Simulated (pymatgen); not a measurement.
# X-ray and neutron powder patterns of Sc₂C

Sc₂C (space group P3̄m1, No. 164), a = 3.333 Å and c = 5.650 Å (computed by DFT). The two patterns below are simulations from the same structure, for Cu Kα radiation (1.5418 Å) and neutrons of 1.1545 Å (without magnetic scattering). The axis Q = 4π sin θ/λ doesn’t depend on the wavelength, so lines of the same planes stand at the same place.

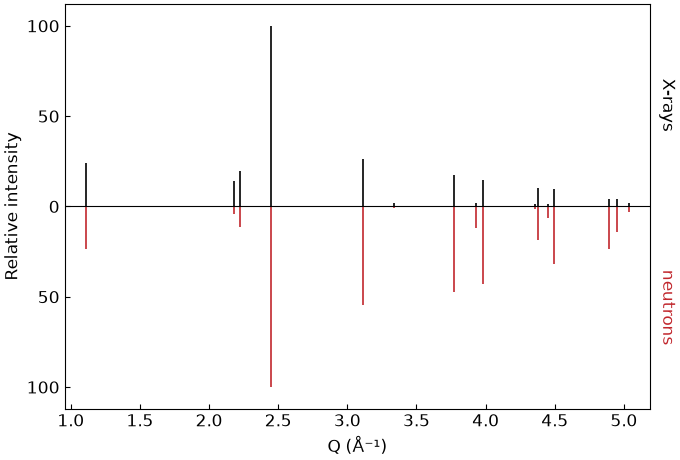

(101), at d = 2.570 Å, is the strongest line with both in the range shown. (110) goes from 17 % with X-rays to 47 % with neutrons. X-rays scatter from electrons, so Sc with 21 of them outweighs C with 6, and the atoms' scattering falls off towards high Q. Neutrons scatter from nuclei, without such a fall-off, and with scattering lengths that have nothing to do with the number of electrons: 12.3 fm for Sc and 6.6 fm for C. The X-ray pattern was computed with B factors of 1.3 to 1.5 Å², the neutron pattern with the atoms at rest. Both patterns are scaled to their strongest line in the range shown; lines under about 0.5 % are missing. Whether Sc₂C takes this structure at room conditions isn't tested here.

What the underlying runs cost (pymatgen, Sc2C), all on 1 thread of Arm Neoverse V2, shared host:

| run | wall time |
| --- | --- |
| X-ray powder pattern | 1.4 s |
| neutron powder pattern | 1.4 s |
